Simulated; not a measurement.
# ZrO2: a relaxation, part 2 of 3

Aim: relax the cell and atoms of ZrO2.

DFT r2SCAN, scalar-relativistic, plane waves, PAW.

## (3) Coarse relaxation

Input file input.yaml:

```yaml
crystal:
  lattice:
    - [5.632736, 0.0, 0.0]
    - [0.0, 3.387954, 0.0]
    - [0.0, 0.0, 6.589221]
  atoms:
    - { symbol: Zr, position: [0.751537, 0.25, 0.108416] }
    - { symbol: Zr, position: [0.248463, 0.75, 0.891584] }
    - { symbol: Zr, position: [0.251537, 0.25, 0.391584] }
    - { symbol: Zr, position: [0.748463, 0.75, 0.608416] }
    - { symbol: O, position: [0.978022, 0.75, 0.340763] }
    - { symbol: O, position: [0.021978, 0.25, 0.659237] }
    - { symbol: O, position: [0.478022, 0.75, 0.159237] }
    - { symbol: O, position: [0.521978, 0.25, 0.840763] }
    - { symbol: O, position: [0.860737, 0.75, 0.923498] }
    - { symbol: O, position: [0.139263, 0.25, 0.076502] }
    - { symbol: O, position: [0.360737, 0.75, 0.576502] }
    - { symbol: O, position: [0.639263, 0.25, 0.423498] }
basis:
  ecutwfc: 500
kpoints:
  mp_grid: { grid: [4, 6, 4] }
hamiltonian:
  xc: r2scan
scf:
  occupations: { method: gaussian, width: 0.1 }
output:
  forces: true
  stress: true
  eigenvalues: true
relax:
  adjacent_minimum: "off"
  f_tol: 0.05
  max_steps: 80
  cell: { stress_tol: 0.5 }
```

Command:

```bash
$ dft run input.yaml --threads 2 --pin off --max-ram 5120MiB --backend cpu --events-out ev --progress --plain --runs-dir out
```

Output:

```text
Warning: RAYON_NUM_THREADS=2 ignored (pool sized by the plan → 2); use --threads N
Engine: dft, aarch64-unknown-linux-gnu
Pseudopotentials: kind: paw
Pseudopotential: Zr, paw, valence charge 12, recommended cutoff 500 eV (meta_gga), Zr.paw
Pseudopotential: O, paw, valence charge 6, recommended cutoff 500 eV (meta_gga), O.paw
Functional definition: r2SCAN
  parameter k0 = 0.174
  parameter k1 = 0.065
  parameter a1 = 4.9479
  exchange = r2scan_x(k0 = k0, k1 = k1, a1 = a1)
  correlation = r2scan_c
Crystal: 12 atoms, lattice volume = 125.745 Å³
Basis set: ecut = 500 eV, 3157 PW (Γ), exchange–correlation on 180×100×200 points (64 copies of the dense FFT grid, shifted against one another)
Bands: 60, of which v1, the nominal top of the filled ones, is band 48 counted from 1 (47 counted from 0)
Symmetry: 8 space group operations
Space group: Pnma (ITA 62), of the structure as read, at distance tolerance 5.0e-5 Å
k-points: 36 of 96
Non-local potential: Zr, projectors of the file, l = 0: 3, l = 1: 2, l = 2: 2, l = 3: 2
Non-local potential: O, projectors of the file, l = 0: 2, l = 1: 2, l = 2: 1
PAW form: soft (Blöchl's): semilocal exchange-correlation on the pseudo side does not see the compensation charge
PAW frozen core: Zr, regenerated for the run's functional (the file was generated under x = pbe(κ = 0.804, μ = 0.2195149727645171), c = pbe(β = 0.06672455060314922))
PAW frozen core: O, regenerated for the run's functional (the file was generated under x = pbe(κ = 0.804, μ = 0.2195149727645171), c = pbe(β = 0.06672455060314922))
PAW one-centre angular grid: Zr, 590 points (default); XC on 160 Gauss nodes
PAW one-centre angular grid: O, 302 points (default); XC on 160 Gauss nodes
Initial density: superposition of atomic densities (neutral atoms: chi_scale 0, normalization atom), corrected by the library's trained network
Initial wavefunctions: pseudopotential atomic-orbital guess
Functional: x = r2scan, c = r2scan; τ floored in thin density (d = 2e-4 eV/Å³)
SCF iter   1: F=—  HF=-21351.458452 eV  |F-HF|=—  |Δ(HF+E_count)|=         —  Δρ=1.74e-2  dr2=4.70e-1  dr2_τ=7.14e-1  ethr=1.77e-3  ⟨swp⟩=4.9  Hψ=8005  notcnv=0
preconditioner: auto → Resta (q_TF=auto, 2.608 Å⁻¹)  ε∞=4.0  [insulator: Δε(μ)=3.607 eV  Ē_g=17.816 eV  σ=0.100 eV  W_gap=1.00  n_scr=38 (ndim 8)  ℏωp=31.1 eV  f_vac=0.000  D(μ)=0.00/eV (n_scr^D=0)  ε∞_Penn≈4.0]
SCF iter   2: F=—  HF=-21351.717065 eV  |F-HF|=—  |Δ(HF+E_count)|=   2.59e-1  Δρ=7.53e-3  dr2=2.93e-2  dr2_τ=1.79e-2  ethr=4.90e-4  ⟨swp⟩=2.0  Hψ=3858  notcnv=0  defer=186
SCF iter   3: F=—  HF=-21351.719091 eV  |F-HF|=—  |Δ(HF+E_count)|=   2.03e-3  Δρ=3.38e-3  dr2=7.09e-3  dr2_τ=8.82e-4  ethr=3.06e-5  ⟨swp⟩=2.0  Hψ=3696  notcnv=0  defer=186
SCF iter   4: F=—  HF=-21351.719647 eV  |F-HF|=—  |Δ(HF+E_count)|=   5.56e-4  Δρ=6.34e-4  dr2=3.31e-4  dr2_τ=7.58e-5  ethr=7.38e-6  ⟨swp⟩=2.5  Hψ=3650  notcnv=0  defer=186
SCF iter   5: F=—  HF=-21351.719664 eV  |F-HF|=—  |Δ(HF+E_count)|=   1.64e-5  Δρ=2.51e-4  dr2=5.44e-5  dr2_τ=1.14e-5  ethr=3.45e-7  ⟨swp⟩=2.0  Hψ=3002  notcnv=0  defer=186
SCF iter   6: F=—  HF=-21351.719670 eV  |F-HF|=—  |Δ(HF+E_count)|=   6.74e-6  Δρ=6.66e-5  dr2=4.05e-6  dr2_τ=3.80e-7  ethr=5.67e-8  ⟨swp⟩=2.1  Hψ=2914  notcnv=0  defer=186
SCF iter   7: F=—  HF=-21351.719672 eV  |F-HF|=—  |Δ(HF+E_count)|=   1.40e-6  Δρ=1.09e-5  dr2=1.29e-7  dr2_τ=1.32e-8  ethr=4.22e-9  ⟨swp⟩=2.1  Hψ=3292  notcnv=0  defer=186
SCF iter   8: F=-21351.719672 eV  HF=-21351.719672 eV  |F-HF|=6.11e-10  |Δ(HF+E_count)|=   1.50e-8  Δρ=1.24e-6  dr2=2.13e-9  dr2_τ=2.77e-10  ethr=1.04e-10  ⟨swp⟩=10.2  Hψ=9000  notcnv=0
SCF 1 converged in 8 iterations: F = -21351.719672 eV  dr2 = 2.13e-9
relax step   1: F+E_penalty+E_count = -21351.71967180 eV  Δ(F+E_penalty+E_count) = +0.000e0 eV  max|allowed force component| = 2.044e-1 eV/Å  Δτ_max = 0.0000 Å  P = -9.010 GPa  Ω = 125.745 Å³  (8 SCF iters, dr2 threshold 1.00e-7 eV, accepted)
Crystal: 12 atoms, lattice volume = 119.766 Å³
Basis set: ecut = 500 eV, 3027 PW (Γ), exchange–correlation on 180×100×200 points (64 copies of the dense FFT grid, shifted against one another)
Initial density: handed on by an earlier stage of this run
Initial wavefunctions: those handed on with the density
iter 1 solved again at ethr=3.80e-5 eV; its pass at ethr=3.10e-3 eV (dr2=3.65e-2 eV) is discarded
SCF iter   1: F=—  HF=-21351.642534 eV  |F-HF|=—  |Δ(HF+E_count)|=         —  Δρ=6.50e-3  dr2=3.72e-2  dr2_τ=2.68e-1  ethr=3.80e-5  ⟨swp⟩=1.0  Hψ=11064  notcnv=0
preconditioner: auto → Resta (q_TF=auto, 2.630 Å⁻¹)  ε∞=4.1  [insulator: Δε(μ)=3.492 eV  Ē_g=17.995 eV  σ=0.100 eV  W_gap=1.00  n_scr=38 (ndim 8)  ℏωp=31.8 eV  f_vac=0.000  D(μ)=0.00/eV (n_scr^D=0)  ε∞_Penn≈4.1]
SCF iter   2: F=—  HF=-21351.824482 eV  |F-HF|=—  |Δ(HF+E_count)|=   1.82e-1  Δρ=2.64e-3  dr2=6.39e-3  dr2_τ=8.46e-4  ethr=3.80e-5  ⟨swp⟩=2.0  Hψ=4320  notcnv=0
SCF iter   3: F=—  HF=-21351.824460 eV  |F-HF|=—  |Δ(HF+E_count)|=   2.19e-5  Δρ=9.51e-4  dr2=7.84e-4  dr2_τ=1.03e-4  ethr=6.66e-6  ⟨swp⟩=2.1  Hψ=3156  notcnv=0
SCF iter   4: F=—  HF=-21351.824580 eV  |F-HF|=—  |Δ(HF+E_count)|=   1.20e-4  Δρ=5.27e-4  dr2=2.77e-4  dr2_τ=4.94e-5  ethr=8.16e-7  ⟨swp⟩=2.2  Hψ=3567  notcnv=0
SCF iter   5: F=—  HF=-21351.824537 eV  |F-HF|=—  |Δ(HF+E_count)|=   4.35e-5  Δρ=1.17e-4  dr2=1.00e-5  dr2_τ=1.30e-6  ethr=2.88e-7  ⟨swp⟩=2.0  Hψ=3177  notcnv=0
SCF iter   6: F=—  HF=-21351.824540 eV  |F-HF|=—  |Δ(HF+E_count)|=   3.24e-6  Δρ=5.13e-5  dr2=3.02e-6  dr2_τ=4.39e-7  ethr=1.04e-8  ⟨swp⟩=2.0  Hψ=3312  notcnv=0
SCF iter   7: F=-21351.824540 eV  HF=-21351.824540 eV  |F-HF|=2.18e-8  |Δ(HF+E_count)|=   4.08e-7  Δρ=1.23e-5  dr2=1.39e-7  dr2_τ=2.35e-8  ethr=1.25e-9  ⟨swp⟩=5.8  Hψ=8053  notcnv=0
SCF 2 converged in 7 iterations: F = -21351.824540 eV  dr2 = 1.39e-7
relax step   2: F+E_penalty+E_count = -21351.82453957 eV  Δ(F+E_penalty+E_count) = -1.049e-1 eV  max|allowed force component| = 1.871e-1 eV/Å  Δτ_max = 0.0168 Å  P = +3.662 GPa  Ω = 119.766 Å³  energy of the carried Pulay correction = +5.072e-3 eV  (7 SCF iters, dr2 threshold 1.20e-6 eV, accepted)
Crystal: 12 atoms, lattice volume = 121.455 Å³
Basis set: ecut = 500 eV, 3055 PW (Γ), exchange–correlation on 180×100×200 points (64 copies of the dense FFT grid, shifted against one another)
iter 1 solved again at ethr=5.05e-6 eV; its pass at ethr=3.10e-3 eV (dr2=4.84e-3 eV) is discarded
SCF iter   1: F=—  HF=-21351.813327 eV  |F-HF|=—  |Δ(HF+E_count)|=         —  Δρ=2.75e-3  dr2=4.71e-3  dr2_τ=1.17e-1  ethr=5.05e-6  ⟨swp⟩=1.6  Hψ=9878  notcnv=0
preconditioner: auto → Resta (q_TF=auto, 2.623 Å⁻¹)  ε∞=4.1  [insulator: Δε(μ)=3.433 eV  Ē_g=17.861 eV  σ=0.100 eV  W_gap=1.00  n_scr=38 (ndim 8)  ℏωp=31.6 eV  f_vac=0.000  D(μ)=0.00/eV (n_scr^D=0)  ε∞_Penn≈4.1]
SCF iter   2: F=—  HF=-21351.845816 eV  |F-HF|=—  |Δ(HF+E_count)|=   3.25e-2  Δρ=1.30e-3  dr2=9.32e-4  dr2_τ=1.61e-4  ethr=4.90e-6  ⟨swp⟩=2.0  Hψ=3888  notcnv=0
SCF iter   3: F=—  HF=-21351.845924 eV  |F-HF|=—  |Δ(HF+E_count)|=   1.08e-4  Δρ=4.15e-4  dr2=1.15e-4  dr2_τ=2.14e-5  ethr=9.71e-7  ⟨swp⟩=2.0  Hψ=3152  notcnv=0
SCF iter   4: F=—  HF=-21351.845955 eV  |F-HF|=—  |Δ(HF+E_count)|=   3.09e-5  Δρ=2.22e-4  dr2=4.51e-5  dr2_τ=8.85e-6  ethr=1.20e-7  ⟨swp⟩=2.1  Hψ=3311  notcnv=0
SCF iter   5: F=—  HF=-21351.845950 eV  |F-HF|=—  |Δ(HF+E_count)|=   4.61e-6  Δρ=4.36e-5  dr2=1.33e-6  dr2_τ=1.73e-7  ethr=4.69e-8  ⟨swp⟩=2.0  Hψ=3170  notcnv=0
SCF iter   6: F=-21351.845951 eV  HF=-21351.845951 eV  |F-HF|=8.80e-8  |Δ(HF+E_count)|=   7.68e-7  Δρ=1.17e-5  dr2=1.48e-7  dr2_τ=2.45e-8  ethr=1.25e-9  ⟨swp⟩=6.3  Hψ=8528  notcnv=0
SCF 3 converged in 6 iterations: F = -21351.845951 eV  dr2 = 1.48e-7
relax step   3: F+E_penalty+E_count = -21351.84595083 eV  Δ(F+E_penalty+E_count) = -2.141e-2 eV  max|allowed force component| = 1.088e-1 eV/Å  Δτ_max = 0.0204 Å  P = +0.051 GPa  Ω = 121.455 Å³  energy of the carried Pulay correction = +3.614e-3 eV  (6 SCF iters, dr2 threshold 1.20e-6 eV, accepted)
Crystal: 12 atoms, lattice volume = 121.435 Å³
iter 1 solved again at ethr=3.24e-7 eV; its pass at ethr=3.10e-3 eV (dr2=3.11e-4 eV) is discarded
SCF iter   1: F=—  HF=-21351.847327 eV  |F-HF|=—  |Δ(HF+E_count)|=         —  Δρ=7.67e-4  dr2=2.65e-4  dr2_τ=1.44e-2  ethr=3.24e-7  ⟨swp⟩=2.2  Hψ=8821  notcnv=0
preconditioner: auto → Resta (q_TF=auto, 2.623 Å⁻¹)  ε∞=4.1  [insulator: Δε(μ)=3.452 eV  Ē_g=17.872 eV  σ=0.100 eV  W_gap=1.00  n_scr=38 (ndim 8)  ℏωp=31.6 eV  f_vac=0.000  D(μ)=0.00/eV (n_scr^D=0)  ε∞_Penn≈4.1]
SCF iter   2: F=—  HF=-21351.848298 eV  |F-HF|=—  |Δ(HF+E_count)|=   9.71e-4  Δρ=4.02e-4  dr2=7.62e-5  dr2_τ=1.30e-5  ethr=2.76e-7  ⟨swp⟩=2.0  Hψ=3888  notcnv=0
SCF iter   3: F=—  HF=-21351.848307 eV  |F-HF|=—  |Δ(HF+E_count)|=   9.29e-6  Δρ=8.91e-5  dr2=4.90e-6  dr2_τ=1.57e-6  ethr=7.94e-8  ⟨swp⟩=2.4  Hψ=3427  notcnv=0
SCF iter   4: F=-21351.848312 eV  HF=-21351.848312 eV  |F-HF|=1.87e-7  |Δ(HF+E_count)|=   4.24e-6  Δρ=3.27e-5  dr2=7.19e-7  dr2_τ=1.60e-7  ethr=7.71e-10  ⟨swp⟩=7.3  Hψ=9258  notcnv=0
SCF 4 converged in 4 iterations: F = -21351.848312 eV  dr2 = 7.19e-7
relax step   4: F+E_penalty+E_count = -21351.84831182 eV  Δ(F+E_penalty+E_count) = -2.361e-3 eV  max|allowed force component| = 2.494e-2 eV/Å  Δτ_max = 0.0082 Å  P = -0.063 GPa  Ω = 121.435 Å³  energy of the carried Pulay correction = +3.631e-3 eV  (4 SCF iters, dr2 threshold 7.40e-7 eV, accepted)
Basis set: ecut = 500 eV, 3055 PW (Γ), exchange–correlation on 180×100×192 points (64 copies of the dense FFT grid, shifted against one another)
Initial wavefunctions: pseudopotential atomic-orbital guess (no wavefunctions were taken with the density)
iter 1 solved again at ethr=2.15e-8 eV; its pass at ethr=3.10e-3 eV (dr2=2.07e-5 eV) is discarded
SCF iter   1: F=—  HF=-21351.844442 eV  |F-HF|=—  |Δ(HF+E_count)|=         —  Δρ=1.47e-4  dr2=3.14e-6  dr2_τ=1.67e-5  ethr=2.15e-8  ⟨swp⟩=3.8  Hψ=14692  notcnv=0
preconditioner: auto → Resta (q_TF=auto, 2.623 Å⁻¹)  ε∞=4.1  [insulator: Δε(μ)=3.450 eV  Ē_g=17.872 eV  σ=0.100 eV  W_gap=1.00  n_scr=38 (ndim 8)  ℏωp=31.6 eV  f_vac=0.000  D(μ)=0.00/eV (n_scr^D=0)  ε∞_Penn≈4.1]
SCF iter   2: F=—  HF=-21351.844446 eV  |F-HF|=—  |Δ(HF+E_count)|=   4.14e-6  Δρ=7.75e-5  dr2=8.78e-7  dr2_τ=9.83e-7  ethr=3.27e-9  ⟨swp⟩=2.1  Hψ=3153  notcnv=0
SCF iter   3: F=—  HF=-21351.844447 eV  |F-HF|=—  |Δ(HF+E_count)|=   1.30e-6  Δρ=5.29e-6  dr2=2.90e-8  dr2_τ=2.54e-9  ethr=9.15e-10  ⟨swp⟩=2.3  Hψ=3786  notcnv=0
SCF iter   4: F=—  HF=-21351.844447 eV  |F-HF|=—  |Δ(HF+E_count)|=   5.62e-9  Δρ=3.85e-6  dr2=1.36e-8  dr2_τ=2.57e-9  ethr=1.25e-11  ⟨swp⟩=6.2  Hψ=8087  notcnv=0
SCF iter   5: F=-21351.844447 eV  HF=-21351.844447 eV  |F-HF|=9.68e-10  |Δ(HF+E_count)|=   2.02e-9  Δρ=1.26e-6  dr2=1.45e-9  dr2_τ=1.78e-10  ethr=1.25e-11  ⟨swp⟩=4.0  Hψ=6546  notcnv=0
SCF 5 converged in 5 iterations: F = -21351.844447 eV  dr2 = 1.45e-9
relax step   5: F+E_penalty+E_count = -21351.84444741 eV  Δ(F+E_penalty+E_count) = +3.864e-3 eV  max|allowed force component| = 2.502e-2 eV/Å  Δτ_max = 0.0000 Å  P = -0.043 GPa  Ω = 121.435 Å³  stress off target by 1.28e-1 GPa  SCF on the basis re-selected at this cell (its energy is not comparable with the rows above)  (5 SCF iters)
basis re-selected at this cell: Δ(F+E_penalty+E_count) = +3.864e-3 eV, ΔP = +0.020 GPa vs the last step (what re-selecting the basis moved, of the pressure what is left beyond the Pulay correction that the steps carried, after the strain that the cell walked since its last selection, with what the two solves' SCF thresholds leave and, on support functions, any second-order correction that the steps lacked; it is no measure of the basis error at this ecutwfc). The dense FFT grid was sized anew with the basis: this SCF ran on 45×25×48 points, the steps before it on 45×25×50, so part of this shift can come from that change (see relax.cell in the input reference). This SCF's stress stands 1.28e-1 GPa from its target on what of the cell is left free (relax.cell.stress_tol is 5.00e-1 GPa) and its largest allowed force component is 2.50e-2 eV/Å (relax.f_tol is 5.00e-2 eV/Å): within both
SCF converged after 5 iterations
Free energy (F): -21351.844447 eV
Harris-Foulkes:  -21351.844447 eV  (|F-HF|=9.68e-10)
Internal energy: -21351.844447 eV  (E = F + TS)
E sigma→0 (E₀):  -21351.844447 eV
Fermi energy:    14.899355 eV
--- Per-component energies (eV) ---
  E_band       = -187.068251
  E_kinetic    = 2758.832456
  E_local      = -3928.207837  (includes V_loc(G=0)·N_el)
  E_nonlocal   = 679.127056
  E_hartree    = 1259.005809
  E_xc         = -1223.671577
  E_vxc        = -1706.198264  (∫ρ·V_xc dr)
  E_paw        = -13158.384935  (= ΣΔE_a)
  E_vpaw       = -611.456132  (= ΣTr[D̂ρ^β])
  E_aug_tail   = 0.008240  (compensation charges beyond the density's cutoff)
  E_vtau       = 102.813457  (kinetic-family band-sum trace: ∫τ·v_τ [+ j·A + Jᵃ·Aᵃ] dr)
  E_ewald      = -7737.639166
  E_core_change = -0.914494  (= ΣΔE_core)
  E_smearing   = -0.000000  (= −TS)
  E_closure    = -0.000000  (closes the sum)
  Σ components = -21351.844447   (vs F -21351.844447, Δ=0.00e0)
--- Forces (eV/Å), atoms counted from 1 ---
  atom   1  Zr     0.02099383     0.00000000    -0.01798553
  atom   2  Zr    -0.02099383     0.00000000     0.01798553
  atom   3  Zr     0.02099383     0.00000000     0.01798553
  atom   4  Zr    -0.02099383     0.00000000    -0.01798553
  atom   5  O     -0.02501769     0.00000000     0.00345371
  atom   6  O      0.02501769     0.00000000    -0.00345371
  atom   7  O     -0.02501769    -0.00000000    -0.00345371
  atom   8  O      0.02501769    -0.00000000     0.00345371
  atom   9  O     -0.00801222     0.00000000     0.01362887
  atom  10  O      0.00801222     0.00000000    -0.01362887
  atom  11  O     -0.00801222     0.00000000    -0.01362887
  atom  12  O      0.00801222     0.00000000     0.01362887
  max |Σ_I F_I| component: 1.04e-17 eV/Å
--- Stress (GPa, compression-positive) ---
        0.026915       0.000000       0.000000
        0.000000      -0.027269       0.000000
        0.000000       0.000000      -0.127857
  P = ⅓ Tr σ = -0.0427 GPa (-0.427 kbar)
--- Band table (eV; the first three rows and the last of 36) ---
  k-point 0: bands = ["-36.2689", "-36.2074", "-36.2024", "-36.1945", "-14.2837", "-14.0470", "-13.9218", "-13.7411", "-13.6005", "-13.5033", "-13.4654", "-13.3701", "-13.3595", "-13.3336", "-13.3198", "-13.3067", "-6.2197", "-4.8677", "-4.5062", "-4.1838", "-4.0295", "-3.9970", "-3.7838", "-3.6966", "8.1598", "8.2353", "8.4317", "8.6660", "9.0409", "9.1170", "9.1768", "9.2921", "9.5970", "9.7697", "9.8190", "9.9542", "10.5599", "10.6401", "10.6981", "11.0849", "11.2656", "11.4880", "11.9199", "12.2132", "12.2904", "12.8370", "13.1309", "13.1741", "16.6246", "17.5848", "17.5988", "17.8925", "18.5752", "18.7999", "18.8430", "19.3936", "19.4053", "19.7542", "19.8505", "19.9202"]
  k-point 1: bands = ["-36.2622", "-36.2233", "-36.1944", "-36.1934", "-14.2235", "-13.9685", "-13.8782", "-13.8586", "-13.5881", "-13.4977", "-13.4643", "-13.4523", "-13.3798", "-13.3294", "-13.3261", "-13.3172", "-6.0019", "-4.8428", "-4.7512", "-4.2702", "-3.9649", "-3.9375", "-3.7752", "-3.7166", "7.9951", "8.2188", "8.4876", "8.5200", "8.8007", "8.9399", "9.2731", "9.5213", "9.5798", "9.8111", "10.0904", "10.2490", "10.4545", "10.7580", "10.8236", "10.8969", "11.2546", "11.6924", "11.9547", "12.0657", "12.5285", "12.8127", "12.8302", "12.9895", "16.9078", "17.5584", "17.7003", "17.9929", "18.4873", "18.5170", "18.5557", "18.9466", "19.5929", "19.8171", "19.8844", "20.0508"]
  k-point 2: bands = ["-36.2447", "-36.2447", "-36.1919", "-36.1919", "-14.0697", "-14.0697", "-13.7785", "-13.7785", "-13.6825", "-13.6825", "-13.4186", "-13.4186", "-13.3872", "-13.3872", "-13.3209", "-13.3209", "-5.4586", "-5.4586", "-4.4945", "-4.4945", "-3.9045", "-3.9045", "-3.7609", "-3.7609", "8.0225", "8.0225", "8.3234", "8.3234", "9.1610", "9.1610", "9.2462", "9.2462", "9.6868", "9.6868", "10.2748", "10.2748", "10.4587", "10.4587", "11.2470", "11.2470", "11.5700", "11.5700", "11.9440", "11.9440", "12.5744", "12.5744", "12.7623", "12.7623", "17.4151", "17.4151", "18.1035", "18.1035", "18.2498", "18.2498", "18.2993", "18.2993", "19.7120", "19.7120", "20.0614", "20.0614"]
  k-point 35: bands = ["-36.1844", "-36.1844", "-36.1844", "-36.1844", "-14.1538", "-14.1538", "-14.1538", "-14.1538", "-13.5683", "-13.5683", "-13.5683", "-13.5683", "-13.4538", "-13.4538", "-13.4538", "-13.4538", "-4.6961", "-4.6961", "-4.6961", "-4.6961", "-3.9809", "-3.9809", "-3.9809", "-3.9809", "7.9529", "7.9529", "7.9529", "7.9529", "8.7581", "8.7581", "8.7581", "8.7581", "10.0296", "10.0296", "10.0296", "10.0296", "11.5526", "11.5526", "11.5526", "11.5526", "11.9461", "11.9461", "11.9461", "11.9461", "12.3686", "12.3686", "12.3686", "12.3686", "18.8366", "18.8366", "18.8366", "18.8366", "19.1699", "19.1699", "19.1699", "19.1699", "20.2203", "20.2203", "20.2203", "20.2203"]
--- Relaxed structure (4 steps of the walk, 4 accepted, 1 SCFs on fresh bases) ---
  F+E_penalty+E_count = -21351.84444741 eV   max|allowed force component| = 2.502e-2 eV/Å   (the final SCF, on the basis selected at the relaxed cell)
  cell:  # Å, volume = 121.4348 Å³
    - [5.572849272546578, 0.0, 0.0]
    - [0.0, 3.3500010250369234, 0.0]
    - [0.0, 0.0, 6.504603933860206]
  atoms:
    - { symbol: Zr, position: [0.7517640632715374, 0.25, 0.1084916014799628] }
    - { symbol: Zr, position: [0.24823593672846256, 0.7499999999999999, 0.8915083985200374] }
    - { symbol: Zr, position: [0.25176406327153744, 0.25, 0.3915083985200372] }
    - { symbol: Zr, position: [0.7482359367284627, 0.7499999999999999, 0.6084916014799628] }
    - { symbol: O, position: [0.9775869074516726, 0.7499999999999999, 0.34014928976098374] }
    - { symbol: O, position: [0.02241309254832734, 0.25, 0.6598507102390165] }
    - { symbol: O, position: [0.4775869074516726, 0.7499999999999999, 0.1598507102390164] }
    - { symbol: O, position: [0.5224130925483274, 0.25, 0.8401492897609837] }
    - { symbol: O, position: [0.8607077415320636, 0.7499999999999999, 0.9239161329350226] }
    - { symbol: O, position: [0.1392922584679362, 0.25, 0.07608386706497754] }
    - { symbol: O, position: [0.3607077415320637, 0.7499999999999999, 0.5760838670649775] }
    - { symbol: O, position: [0.6392922584679361, 0.25, 0.42391613293502256] }
```

Wall time 1.7 min (2 threads of Arm Neoverse V1, shared host); peak memory 0.81 GiB.

Step by step:

| step | energy from step 1 (eV/cell) | largest force component (eV/Å) | pressure (GPa) | volume (Å³) |
| --- | --- | --- | --- | --- |
| 1 | 0.0000 | 0.2044 | -9.01 | 125.75 |
| 2 | -0.1049 | 0.1871 | 3.66 | 119.77 |
| 3 | -0.1263 | 0.1088 | 0.05 | 121.46 |
| 4 | -0.1286 | 0.0249 | -0.06 | 121.43 |
| 5 | -0.1248 | 0.0250 | -0.04 | 121.43 |

Step 1 is the start. Step 5 repeats the geometry before it on a plane-wave basis chosen anew for that cell, so its energy need not be comparable with the rows above.

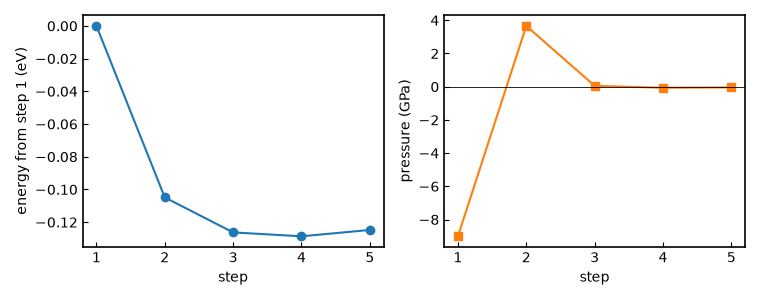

Energy and pressure along the relaxation.

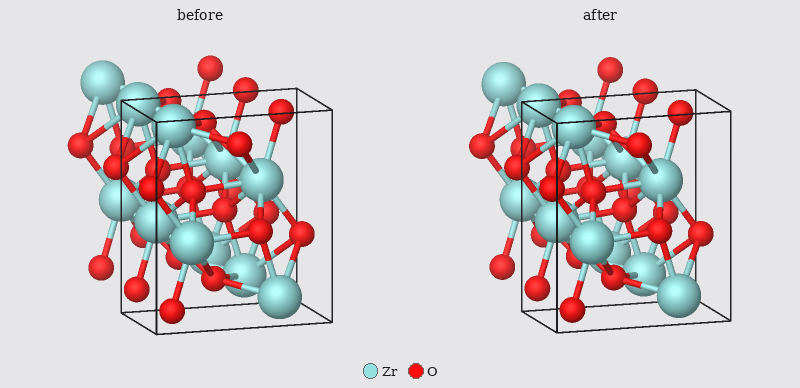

Before and after, at one scale.

|  | before | after | change |
| --- | --- | --- | --- |
| a (Å) | 5.633 | 5.573 | -1.1 % |
| b (Å) | 3.388 | 3.350 | -1.1 % |
| c (Å) | 6.589 | 6.505 | -1.3 % |
| volume (Å³/atom) | 10.48 | 10.12 | -3.4 % |
| shortest distance (Å) | 2.170 | 2.145 | -1.2 % |
| space group (0.01 Å) | Pnma | Pnma | same |

The run keeps the 8 symmetry operations of the start, so it could not have lowered the symmetry.

(Part 2 of 3 ends here.)
